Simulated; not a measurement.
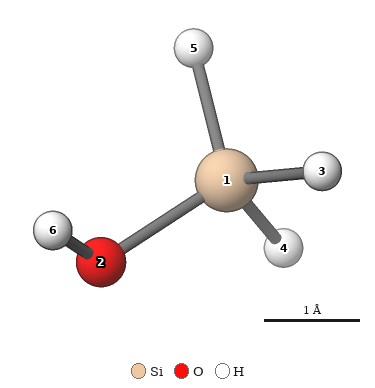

The structure as given in the input (ball-and-stick view, seen at a tilt; atoms are numbered from 1 in the order of the input).

Run report: SiH4O, geometry relaxation

The run: geometry relaxation of SiH4O. Method and program: RKS PBE0-D4/def2-TZVP.

Figures and captions count atoms from 1; the log counts them from 0 in places.

What the program printed:
```
Functional definition: PBE0
  name "PBE0"
  cite "Adamo & Barone, J. Chem. Phys. 110, 6158 (1999) doi:10.1063/1.478522"
  cite "Perdew, Burke & Ernzerhof, Phys. Rev. Lett. 77, 3865 (1996) doi:10.1103/PhysRevLett.77.3865"
  parent pbe
  parameter a = 0.25
  parameter kappa = 0.804
  parameter beta = 0.06672455060314922
  exchange = (1 - a)*pbe_x(kappa = kappa, mu = beta*pi^2/3) + a*exact_x
  correlation = pbe_c(beta = beta)
595 factors; their error is unknown
mean field evaluation 1: about -9982.2475 eV, gradient 5.0e1 eV
mean field evaluation 2: about -9974.6722 eV, gradient 8.1e1 eV
mean field evaluation 4: about -9986.1888 eV, gradient 1.1e0 eV
mean field evaluation 8: about -9986.2294 eV, gradient 1.8e-1 eV
mean field -9986.22943768 eV, -366.9871629253 hartree, gradient 4.0e-5 eV, S^2 0.000000; 0 other end points of the search recorded, 0 dependent functions left out
the calculation of the forces begins
reference -9986.22946304 eV, -366.9871638573 hartree; 13, 13 occupied and 79, 79 virtual orbitals, 595 factors
relax step   1: F+E_penalty+E_count = -9986.28247816 eV  Δ(F+E_penalty+E_count) = +0.000e0 eV  max|allowed force component| = 5.827e-1 eV/Å  Δτ_max = 0.0000 Å  (23 SCF iters, accepted)
these checks for a lower state are left out or cut short: starts, cluster_reference, orbital_swaps, neighbouring_geometries, increment
595 factors; their error is unknown
mean field evaluation 16: about -9986.1942 eV, gradient 5.7e-1 eV
mean field -9986.23266690 eV, -366.9872815971 hartree, gradient 8.3e-6 eV, S^2 0.000000; 0 other end points of the search recorded, 0 dependent functions left out
the calculation of the forces begins
reference -9986.23269225 eV, -366.9872825286 hartree; 13, 13 occupied and 79, 79 virtual orbitals, 595 factors
relax step   2: F+E_penalty+E_count = -9986.28568989 eV  Δ(F+E_penalty+E_count) = -3.212e-3 eV  max|allowed force component| = 2.004e-1 eV/Å  Δτ_max = 0.0067 Å  (29 SCF iters, accepted)
these checks for a lower state are left out or cut short: starts, cluster_reference, orbital_swaps, neighbouring_geometries, increment
595 factors; their error is unknown
mean field -9986.23322254 eV, -366.9873020164 hartree, gradient 8.4e-6 eV, S^2 0.000000; 0 other end points of the search recorded, 0 dependent functions left out
the calculation of the forces begins
reference -9986.23324791 eV, -366.9873029486 hartree; 13, 13 occupied and 79, 79 virtual orbitals, 595 factors
relax step   3: F+E_penalty+E_count = -9986.28622238 eV  Δ(F+E_penalty+E_count) = -5.325e-4 eV  max|allowed force component| = 2.076e-2 eV/Å  Δτ_max = 0.0038 Å  (28 SCF iters, accepted)
these checks for a lower state are left out or cut short: starts, cluster_reference, orbital_swaps, neighbouring_geometries, increment
595 factors; their error is unknown
mean field evaluation 32: about -9986.2332 eV, gradient 1.8e-1 eV
mean field -9986.23327554 eV, -366.9873039640 hartree, gradient 8.3e-6 eV, S^2 0.000000; 0 other end points of the search recorded, 0 dependent functions left out
the calculation of the forces begins
reference -9986.23330091 eV, -366.9873048964 hartree; 13, 13 occupied and 79, 79 virtual orbitals, 595 factors
relax step   4: F+E_penalty+E_count = -9986.28627462 eV  Δ(F+E_penalty+E_count) = -5.224e-5 eV  max|allowed force component| = 1.375e-2 eV/Å  Δτ_max = 0.0066 Å  (29 SCF iters, accepted)
these checks for a lower state are left out or cut short: starts, cluster_reference, orbital_swaps, neighbouring_geometries, increment
595 factors; their error is unknown
mean field -9986.23328825 eV, -366.9873044310 hartree, gradient 2.0e-5 eV, S^2 0.000000; 0 other end points of the search recorded, 0 dependent functions left out
the calculation of the forces begins
reference -9986.23331362 eV, -366.9873053633 hartree; 13, 13 occupied and 79, 79 virtual orbitals, 595 factors
relax step   5: F+E_penalty+E_count = -9986.28628715 eV  Δ(F+E_penalty+E_count) = -1.253e-5 eV  max|allowed force component| = 8.930e-4 eV/Å  Δτ_max = 0.0014 Å  (20 SCF iters, accepted)
```

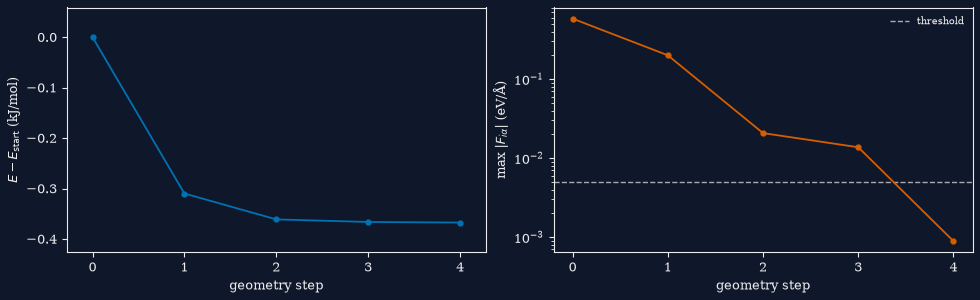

Progress of the relaxation, step by step (the first geometry is step 0 here and step 1 in the log). The largest moves after the best rigid fit, 0.010 Å, are those of Si1, H4 and H6. By element the largest moves are Si 0.010 Å, H 0.010 Å, O 0.006 Å. Among the contacts that change: O2–H6 0.967 → 0.958 Å, Si1–O2 1.641 → 1.648 Å. Over 4 geometry steps the energy falls by 0.37 kJ/mol. Largest force component: 0.58 eV/Å at the start, 0.00089 eV/Å at the end. (Atoms are counted from 1 in the order of the input.)

```
595 factors; their error is unknown
mean field -9986.23328825 eV, -366.9873044310 hartree, gradient 2.0e-5 eV, S^2 0.000000; 1 other end points of the search recorded, 0 dependent functions left out
the calculation of the forces begins
reference -9986.23331362 eV, -366.9873053633 hartree; 13, 13 occupied and 79, 79 virtual orbitals, 595 factors
Total energy: -9986.28631252 eV, -366.9892530370 hartree
Atom 0 at    -0.215890     0.064243    -2.164935 Å, force    -0.000212     0.000649     0.000893 eV/Å
Atom 1 at     0.391430    -1.017626    -1.080478 Å, force     0.000270    -0.000395    -0.000310 eV/Å
Atom 2 at     0.510233     1.363037    -2.110974 Å, force     0.000187    -0.000193    -0.000242 eV/Å
Atom 3 at    -0.040457    -0.555115    -3.498105 Å, force    -0.000013    -0.000047    -0.000196 eV/Å
Atom 4 at    -1.658989     0.337019    -1.919824 Å, force    -0.000014    -0.000265    -0.000179 eV/Å
Atom 5 at     0.363816    -0.784417    -0.152184 Å, force    -0.000217     0.000251     0.000035 eV/Å
Dipole moment:    -0.053632     0.156619     0.228673 e Å
```

Trajectory as extended XYZ (Å, eV, eV/Å), 5 frames, from step=1 to step=5:
```
6
Properties=species:S:1:pos:R:3:forces:R:3 step=1 energy=-9986.28248
Si   -0.2121    0.0565   -2.1601   -0.1232   0.2153  -0.2370
O     0.3928   -1.0231   -1.0822    0.0477   0.0131   0.5827
H     0.5088    1.3605   -2.1111    0.0073  -0.0346   0.0240
H    -0.0443   -0.5476   -3.5031    0.0146  -0.0228   0.0393
H    -1.6567    0.3368   -1.9217    0.0251  -0.0254   0.0229
H     0.3617   -0.7759   -0.1483    0.0285  -0.1455  -0.4318
6
Properties=species:S:1:pos:R:3:forces:R:3 step=2 energy=-9986.28569
Si   -0.2144    0.0609   -2.1633   -0.0567   0.0988  -0.1179
O     0.3914   -1.0199   -1.0826    0.0323  -0.0293   0.2004
H     0.5116    1.3605   -2.1079   -0.0039  -0.0103   0.0016
H    -0.0415   -0.5530   -3.5001    0.0014  -0.0012   0.0127
H    -1.6580    0.3349   -1.9178    0.0106  -0.0036   0.0005
H     0.3611   -0.7763   -0.1547    0.0163  -0.0543  -0.0974
6
Properties=species:S:1:pos:R:3:forces:R:3 step=3 energy=-9986.28622
Si   -0.2155    0.0630   -2.1647   -0.0024   0.0027  -0.0104
O     0.3917   -1.0198   -1.0806   -0.0062   0.0117  -0.0123
H     0.5109    1.3617   -2.1091    0.0002  -0.0014  -0.0002
H    -0.0410   -0.5540   -3.4992    0.0012  -0.0018   0.0022
H    -1.6585    0.3360   -1.9189    0.0009  -0.0010   0.0000
H     0.3625   -0.7798   -0.1542    0.0063  -0.0102   0.0208
6
Properties=species:S:1:pos:R:3:forces:R:3 step=4 energy=-9986.28628
Si   -0.2162    0.0649   -2.1650    0.0008  -0.0009   0.0036
O     0.3911   -1.0170   -1.0808    0.0018  -0.0013   0.0133
H     0.5106    1.3636   -2.1113   -0.0045  -0.0035  -0.0009
H    -0.0401   -0.5558   -3.4976   -0.0018   0.0036  -0.0005
H    -1.6597    0.3371   -1.9200    0.0054   0.0011  -0.0017
H     0.3644   -0.7856   -0.1518   -0.0018   0.0010  -0.0137
6
Properties=species:S:1:pos:R:3:forces:R:3 step=5 energy=-9986.28629
Si   -0.2159    0.0642   -2.1649   -0.0002   0.0006   0.0009
O     0.3914   -1.0176   -1.0805    0.0003  -0.0004  -0.0003
H     0.5102    1.3630   -2.1110    0.0002  -0.0002  -0.0002
H    -0.0405   -0.5551   -3.4981    0.0000   0.0000  -0.0002
H    -1.6590    0.3370   -1.9198    0.0000  -0.0003  -0.0002
H     0.3638   -0.7844   -0.1522   -0.0002   0.0003   0.0000
```

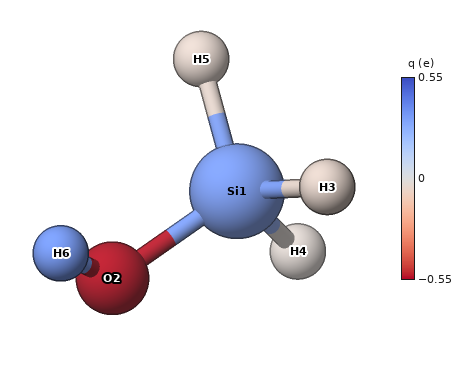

Mulliken charges, as the colour of each atom (ball-and-stick view, seen at a tilt; atoms are numbered from 1 in the order of the input; Mulliken charges depend strongly on the basis). By element: Si +0.33, O −0.53 and H −0.05 to +0.32 e.

The run was set up as follows.

The input:
```yaml
crystal:
  periodic: [false, false, false]
  atoms:
    - {symbol: Si, position_ang: [-0.212066, 0.056493, -2.160124]}
    - {symbol: O, position_ang: [0.392764, -1.023143, -1.082206]}
    - {symbol: H, position_ang: [0.508790, 1.360542, -2.111136]}
    - {symbol: H, position_ang: [-0.044335, -0.547649, -3.503073]}
    - {symbol: H, position_ang: [-1.656735, 0.336757, -1.921706]}
    - {symbol: H, position_ang: [0.361725, -0.775859, -0.148255]}
basis:
  gaussian: {orbitals: def2-TZVP}
hamiltonian: {xc: pbe0, dispersion: d4}
relax: {f_tol: 0.005, max_steps: 200}
```

Command:
```bash
dft run in.yaml --threads 4 --pin off --events-out ev --progress --plain --max-ram 9574MiB
```

Results in brief:

| quantity | value |
| --- | --- |
| outcome | converged |
| total energy | −9986.2863 eV |
| mean-field energy | −9986.2333 eV |
| dispersion energy | −0.0530 eV |
| SCF solution under orbital rotations | stable |
| largest force (length of the vector) at the end | 0.001 eV/Å |
| dipole moment | 1.36 D |
| hardware | 4 threads of Intel Xeon @ 2.50GHz, 31 GiB of memory available, shared host |
| wall time | 3.2 s (CPU time 10 s) |
| peak memory | 0.48 GiB |
